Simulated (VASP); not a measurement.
# WP2: geometry relaxation (part 1 of 3)

- system: WP2 (6 atoms in the cell)
- method: Kohn-Sham DFT of a periodic cell, PBEsol, VASP PAW PBE potentials, recommended, no spin polarisation (VASP 6.6.1)

The structure derives from an entry of the Crystallography Open Database.

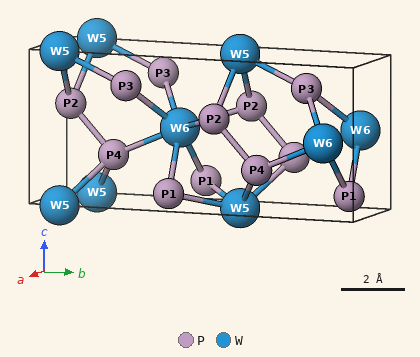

Fig. 1: The input geometry (ball-and-stick view of the cell 2 times as large as that of the calculation, set on its symmetry axes, seen slightly off an axis; atoms are numbered from 1 in the order of the input). An atom can appear more than once, as a periodic image. Near neighbours in the periodic cell (some may lie outside the picture): P has 1 P at 2.15 Å and 4 W at 2.48 to 2.49 Å; P has 1 P at 2.15 Å and 3 W at 2.49 Å; W has 7 P at 2.48 to 2.49 Å.

### INCAR
```
SYSTEM = P2W
PREC = Accurate
ENCUT = 600
EDIFF = 1E-6
ISMEAR = 1
SIGMA = 0.1
LREAL = .False.
LASPH = .True.
NELM = 80
ALGO = Normal
ISIF = 3
LWAVE = .False.
LCHARG = .False.
GGA = PS
IBRION = 2
NSW = 90
EDIFFG = -0.01
KPAR = 4
```

### KPOINTS
```
regular mesh
0
Gamma
  12 12 8
  0 0 0
```

### POSCAR
```
P2W
1.0
    1.5824500000     -5.5799500000      0.0000000000
    1.5824500000      5.5799500000      0.0000000000
    0.0000000000      0.0000000000      4.9732000000
P W
4 2
Direct
    0.5701000000      0.4299000000      0.1167000000
    0.4299000000      0.5701000000      0.6167000000
    0.7020000000      0.2980000000      0.8003000000
    0.2980000000      0.7020000000      0.3003000000
    0.9068600000      0.0931400000      0.0000000000
    0.0931400000      0.9068600000      0.5000000000
```

Machine: 4 threads of Intel Xeon (Sapphire Rapids), 256 GiB of memory available, shared host.

Command:
```bash
cat potpaw_PBE.64/P/POTCAR potpaw_PBE.64/W_sv/POTCAR > POTCAR
mpirun -np 4 vasp_std > vasp.out
```

### OSZICAR
```
N       E                     dE             d eps       ncg     rms          rms(c)
DAV:   1     0.481009754522E+03    0.48101E+03   -0.28415E+04 12416   0.195E+03
DAV:   2    -0.226231021845E+02   -0.50363E+03   -0.49120E+03 13232   0.504E+02
DAV:   3    -0.545005675838E+02   -0.31877E+02   -0.30564E+02 15512   0.104E+02
DAV:   4    -0.553737978773E+02   -0.87323E+00   -0.85082E+00 14612   0.162E+01
DAV:   5    -0.553945734091E+02   -0.20776E-01   -0.20676E-01 15024   0.242E+00    0.358E+01
DAV:   6    -0.538025989225E+02    0.15920E+01   -0.10015E+01 14496   0.187E+01    0.131E+01
DAV:   7    -0.535937101105E+02    0.20889E+00   -0.16287E+00 14352   0.644E+00    0.732E+00
DAV:   8    -0.535230498681E+02    0.70660E-01   -0.24344E-01 14392   0.340E+00    0.680E-01
DAV:   9    -0.535226240637E+02    0.42580E-03   -0.24515E-02 15380   0.793E-01    0.341E-01
DAV:  10    -0.535222341553E+02    0.38991E-03   -0.25767E-03 14812   0.366E-01    0.149E-01
DAV:  11    -0.535221926828E+02    0.41472E-04   -0.44158E-04 14168   0.122E-01    0.309E-02
DAV:  12    -0.535221883258E+02    0.43570E-05   -0.67167E-05 13980   0.488E-02    0.194E-02
DAV:  13    -0.535221880431E+02    0.28269E-06   -0.52844E-06 12192   0.173E-02
   1 F= -.53522188E+02 E0= -.53522206E+02  d E =-.535222E+02
       N       E                     dE             d eps       ncg     rms          rms(c)
DAV:   1    -0.536980634504E+02   -0.17588E+00   -0.49322E+00 12832   0.213E+01    0.593E+00
DAV:   2    -0.535427094699E+02    0.15535E+00   -0.71464E-01 12868   0.642E+00    0.110E+00
DAV:   3    -0.535194450583E+02    0.23264E-01   -0.46614E-02 13152   0.138E+00    0.476E-01
DAV:   4    -0.535145456579E+02    0.48994E-02   -0.13909E-02 13152   0.795E-01    0.415E-01
DAV:   5    -0.535144117516E+02    0.13391E-03   -0.11732E-03 15244   0.251E-01    0.239E-01
DAV:   6    -0.535142939862E+02    0.11777E-03   -0.92990E-04 14220   0.170E-01    0.542E-02
DAV:   7    -0.535142973771E+02   -0.33909E-05   -0.76117E-05 13996   0.524E-02    0.159E-02
DAV:   8    -0.535142964061E+02    0.97101E-06   -0.47484E-06 12036   0.140E-02
   2 F= -.53514296E+02 E0= -.53514193E+02  d E =0.789164E-02
       N       E                     dE             d eps       ncg     rms          rms(c)
DAV:   1    -0.535964923231E+02   -0.82195E-01   -0.18373E+00 12924   0.132E+01    0.351E+00
DAV:   2    -0.535385964974E+02    0.57896E-01   -0.28707E-01 12960   0.398E+00    0.668E-01
DAV:   3    -0.535298237460E+02    0.87728E-02   -0.20266E-02 12924   0.860E-01    0.292E-01
DAV:   4    -0.535279676187E+02    0.18561E-02   -0.56518E-03 13200   0.505E-01    0.230E-01
DAV:   5    -0.535279060377E+02    0.61581E-04   -0.47834E-04 15156   0.159E-01    0.143E-01
DAV:   6    -0.535278448030E+02    0.61235E-04   -0.33742E-04 14200   0.101E-01    0.333E-02
DAV:   7    -0.535278430321E+02    0.17709E-05   -0.22101E-05 12900   0.289E-02    0.941E-03
DAV:   8    -0.535278431016E+02   -0.69458E-07   -0.15872E-06  8388   0.921E-03
   3 F= -.53527843E+02 E0= -.53527814E+02  d E =-.565506E-02
       N       E                     dE             d eps       ncg     rms          rms(c)
DAV:   1    -0.535289512372E+02   -0.11082E-02   -0.63163E-02 12600   0.161E+00    0.229E-01
DAV:   2    -0.535286967479E+02    0.25449E-03   -0.52748E-03 14160   0.449E-01    0.809E-02
DAV:   3    -0.535286130810E+02    0.83667E-04   -0.30222E-04 13800   0.106E-01    0.491E-02
DAV:   4    -0.535285808069E+02    0.32274E-04   -0.90019E-05 14928   0.532E-02    0.137E-02
DAV:   5    -0.535285791228E+02    0.16840E-05   -0.12362E-05 12752   0.222E-02    0.110E-02
DAV:   6    -0.535285788378E+02    0.28507E-06   -0.99558E-07  8164   0.774E-03
   4 F= -.53528579E+02 E0= -.53528517E+02  d E =-.735736E-03
       N       E                     dE             d eps       ncg     rms          rms(c)
DAV:   1    -0.535286144395E+02   -0.35317E-04   -0.15876E-03 12560   0.256E-01    0.367E-02
DAV:   2    -0.535286083142E+02    0.61253E-05   -0.13379E-04 14168   0.716E-02    0.130E-02
DAV:   3    -0.535286063192E+02    0.19949E-05   -0.75908E-06 11888   0.169E-02    0.783E-03
DAV:   4    -0.535286056294E+02    0.68983E-06   -0.19540E-06  8208   0.889E-03
   5 F= -.53528606E+02 E0= -.53528549E+02  d E =-.762528E-03
       N       E                     dE             d eps       ncg     rms          rms(c)
DAV:   1    -0.535288653138E+02   -0.25899E-03   -0.18758E-02 12604   0.144E+00    0.113E-01
DAV:   2    -0.535288697604E+02   -0.44466E-05   -0.22454E-03 12708   0.349E-01    0.386E-02
DAV:   3    -0.535288510668E+02    0.18694E-04   -0.85123E-05 15160   0.619E-02    0.248E-02
DAV:   4    -0.535288440623E+02    0.70045E-05   -0.19902E-05 14788   0.234E-02    0.103E-02
DAV:   5    -0.535288435206E+02    0.54170E-06   -0.46698E-06 11180   0.160E-02
   6 F= -.53528844E+02 E0= -.53528786E+02  d E =-.237891E-03
       N       E                     dE             d eps       ncg     rms          rms(c)
DAV:   1    -0.535288698453E+02   -0.25783E-04   -0.32241E-03 12704   0.596E-01    0.452E-02
DAV:   2    -0.535288713619E+02   -0.15166E-05   -0.37722E-04 12808   0.143E-01    0.161E-02
DAV:   3    -0.535288679723E+02    0.33895E-05   -0.14577E-05 15200   0.256E-02    0.106E-02
DAV:   4    -0.535288667933E+02    0.11790E-05   -0.32326E-06 10932   0.964E-03    0.465E-03
DAV:   5    -0.535288667822E+02    0.11116E-07   -0.67647E-07  7608   0.714E-03
   7 F= -.53528867E+02 E0= -.53528810E+02  d E =-.261153E-03
       N       E                     dE             d eps       ncg     rms          rms(c)
DAV:   1    -0.535288857357E+02   -0.18942E-04   -0.83565E-03 12296   0.113E+00    0.633E-02
DAV:   2    -0.535289236690E+02   -0.37933E-04   -0.11441E-03 12936   0.255E-01    0.298E-02
DAV:   3    -0.535289055096E+02    0.18159E-04   -0.64485E-05 14668   0.540E-02    0.109E-02
DAV:   4    -0.535289033809E+02    0.21287E-05   -0.94983E-06 14204   0.196E-02    0.556E-03
DAV:   5    -0.535289031003E+02    0.28059E-06   -0.87230E-07  7976   0.658E-03
   8 F= -.53528903E+02 E0= -.53528849E+02  d E =-.363180E-04
```

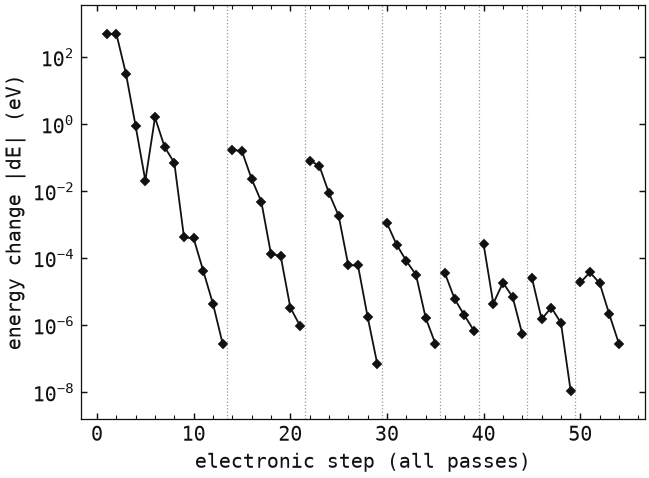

Fig. 2: Convergence of the self-consistent field: energy change |dE| against the electronic step. Each stretch between dotted lines is the SCF of one geometry step of a relaxation. The 8 ionic steps take 4 to 13 electronic steps each. The density is held fixed in the first few steps, and dE rises again when its update begins.

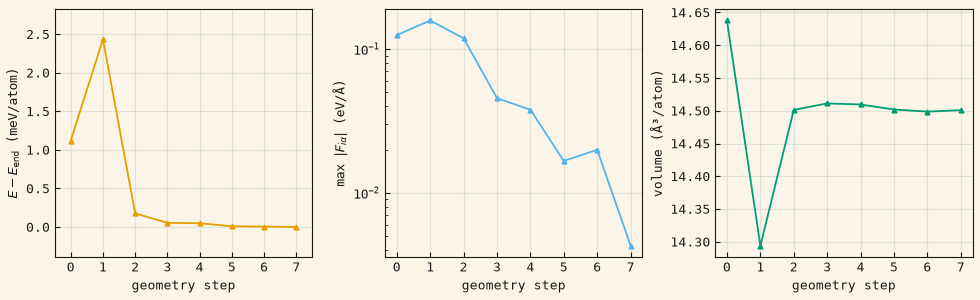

Fig. 3: Progress of the relaxation, step by step (steps are counted from 0). The energy falls by 1.1 meV per atom in 7 geometry steps. The largest force component goes from 0.13 to 0.0043 eV/Å. The largest moves relative to the cell, 0.011 Å, are those of P3 and P4. By element the largest moves are P 0.011 Å, W 0.002 Å. Cell: a 3.165 → 3.153 Å (−0.4 %), b 11.160 → 11.137 Å (−0.2 %), c 4.973 → 4.956 Å (−0.3 %). Volume −0.9 %. Among the contacts that change: P1–W6 2.491 → 2.481 Å, P1–W5 2.482 → 2.475 Å, P3–W6 2.492 → 2.486 Å, P1–P3 2.155 → 2.160 Å. The space group stays Cmc2_1 (No. 36). (Atoms are counted from 1 in the order of the input.)

### Parts of OUTCAR
```
SYSTEM = P2W
   PREC = Accurate
   ENCUT = 600
   EDIFF = 1E-6
   ISMEAR = 1
   LREAL = .False.
   LASPH = .True.
   NELM = 80
   ISIF = 3
   GGA = PS
   IBRION = 2
   NSW = 90
   EDIFFG = -0.01

 ion  position               nearest neighbor table
   1  0.570  0.430  0.117-   3 2.15   5 2.48   5 2.48   6 2.49   6 2.49   2 2.94   2 2.94
   2  0.430  0.570  0.617-   4 2.15   6 2.48   6 2.48   5 2.49   5 2.49   1 2.94   1 2.94
   3  0.702  0.298  0.800-   1 2.15   6 2.49   6 2.49   5 2.49
   4  0.298  0.702  0.300-   2 2.15   5 2.49   5 2.49   6 2.49
   5  0.907  0.093  0.000-   1 2.48   1 2.48   2 2.49   2 2.49   4 2.49   4 2.49   3 2.49   6 3.24
                             6 3.24
   6  0.093  0.907  0.500-   2 2.48   2 2.48   1 2.49   1 2.49   3 2.49   3 2.49   4 2.49   5 3.24
                             5 3.24

  LATTYP: Found a base centered orthorhombic cell.
 ALAT       =     3.1649000000
 B/A-ratio  =     3.5261461658
 C/A-ratio  =     1.5713608645

  Lattice vectors:

 A1 = (   1.5824500000,  -5.5799500000,   0.0000000000)
 A2 = (   1.5824500000,   5.5799500000,   0.0000000000)
 A3 = (   0.0000000000,   0.0000000000,   4.9732000000)

Analysis of symmetry for initial positions (statically):
=====================================================================
 Subroutine PRICEL returns:
 Original cell was already a primitive cell.

 Routine SETGRP: Setting up the symmetry group for a
 base centered orthorhombic supercell.

 Subroutine GETGRP returns: Found  4 space group operations
 (whereof  2 operations were pure point group operations)
 out of a pool of  8 trial point group operations.

The static configuration has the point symmetry C_1h.
 The point group associated with its full space group is C_2v.

Analysis of symmetry for dynamics (positions and initial velocities):
=====================================================================
 Subroutine PRICEL returns:
 Original cell was already a primitive cell.

 Routine SETGRP: Setting up the symmetry group for a
 base centered orthorhombic supercell.

 Subroutine GETGRP returns: Found  4 space group operations
 (whereof  2 operations were pure point group operations)
 out of a pool of  8 trial point group operations.

The dynamic configuration has the point symmetry C_1h.
 The point group associated with its full space group is C_2v.

 Subroutine INISYM returns: Found  4 space group operations
 (whereof  2 operations are pure point group operations),
 and found     1 'primitive' translations

----------------------------------------------------------------------------------------

                                     Primitive cell

  volume of cell :      87.8266

  direct lattice vectors                    reciprocal lattice vectors
     1.582450000 -5.579950000  0.000000000     0.315965749 -0.089606538  0.000000000
     1.582450000  5.579950000  0.000000000     0.315965749  0.089606538  0.000000000
     0.000000000  0.000000000  4.973200000     0.000000000  0.000000000  0.201077777

  length of vectors
     5.799999138  5.799999138  4.973200000     0.328426074  0.328426074  0.201077777

  position of ions in fractional coordinates (direct lattice)
     0.570100000  0.429900000  0.116700000
     0.429900000  0.570100000  0.616700000
     0.702000000  0.298000000  0.800300000
     0.298000000  0.702000000  0.300300000
     0.906860000  0.093140000  0.000000000
     0.093140000  0.906860000  0.500000000

  ion indices of the primitive-cell ions
   primitive index   ion index
                 1           1
                 2           2
                 3           3
                 4           4
                 5           5
                 6           6

----------------------------------------------------------------------------------------

 KPOINTS: regular mesh

Automatic generation of k-mesh.
 Grid dimensions read from file:
 generate k-points for:   12   12    8

 Generating k-lattice:

  Cartesian coordinates                     Fractional coordinates (reciprocal lattice)
     0.026330479 -0.007467211  0.000000000     0.083333333  0.000000000  0.000000000
     0.026330479  0.007467211  0.000000000     0.000000000  0.083333333  0.000000000
     0.000000000  0.000000000  0.025134722     0.000000000  0.000000000  0.125000000

  Length of vectors
     0.027368840  0.027368840  0.025134722

  Shift w.r.t. Gamma in fractional coordinates (k-lattice)
     0.000000000  0.000000000  0.000000000

 Subroutine IBZKPT returns following result:
 ===========================================

 Found    215 irreducible k-points:

 Following reciprocal coordinates:
            Coordinates               Weight
  0.000000  0.000000  0.000000      1.000000
  0.083333  0.000000  0.000000      4.000000
  0.166667 -0.000000  0.000000      4.000000
  0.250000  0.000000  0.000000      4.000000
  0.333333 -0.000000  0.000000      4.000000
  0.416667  0.000000  0.000000      4.000000
  0.500000  0.000000  0.000000      2.000000
  0.083333  0.083333  0.000000      2.000000
  0.166667  0.083333  0.000000      4.000000
  0.250000  0.083333  0.000000      4.000000
  0.333333  0.083333  0.000000      4.000000
  0.416667  0.083333  0.000000      4.000000
  0.500000  0.083333  0.000000      4.000000
 -0.416667  0.083333  0.000000      4.000000
 -0.333333  0.083333  0.000000      4.000000
 -0.250000  0.083333  0.000000      4.000000
 -0.166667  0.083333  0.000000      4.000000
 -0.083333  0.083333  0.000000      2.000000
  0.166667  0.166667  0.000000      2.000000
  0.250000  0.166667  0.000000      4.000000
  0.333333  0.166667  0.000000      4.000000
  0.416667  0.166667  0.000000      4.000000
  0.500000  0.166667  0.000000      4.000000
 -0.416667  0.166667  0.000000      4.000000
 [... further k-points ...]
```

The PBEsol cell relaxation behind this (6 atoms in its input) took 12 min of wall time on 4 MPI ranks of Intel Xeon Platinum 8488C (Sapphire Rapids). The machine was shared with other jobs.
